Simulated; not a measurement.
# From density of states to photoemission: TiAl₃

TiAl₃, tetragonal, space group I4/mmm (No. 139), a = 3.822 Å and c = 8.561 Å. Computed with PBE (a plane-wave cutoff of 420 eV and 12 × 12 × 12 k-points); the density of states was taken on 18 × 18 × 18 k-points. Each shell's density of states is weighted with its atomic cross section and its angular factor (unpolarised light, analyser at 90°) and broadened (Gaussian of 0.2 eV, Lorentzian of 0.05 eV).

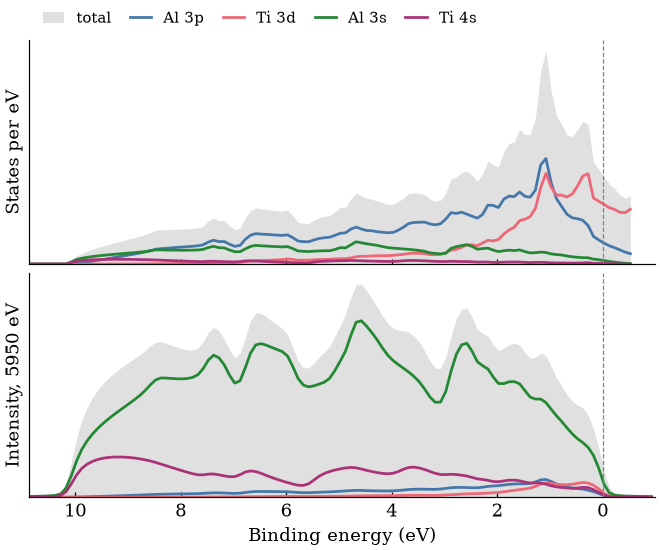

Of the filled states in the plot 20 % are Al 3s, but they give 77 % of the intensity that these states yield at 5950 eV, since their cross section per electron is the larger one.

Measured spectra hold satellites and a background too, and their peaks are shifted by self-energy effects. The run says nothing on whether this crystal structure is the stable one.

Cost of the run (SCF, states at listed k-points, bands and DOS, PBE, TiAl3, 4 atoms, k-mesh 12×12×12, cutoff 420 eV, dense mesh 18×18×18): 29 s of wall time on 2 threads of Arm Neoverse N1, shared host.
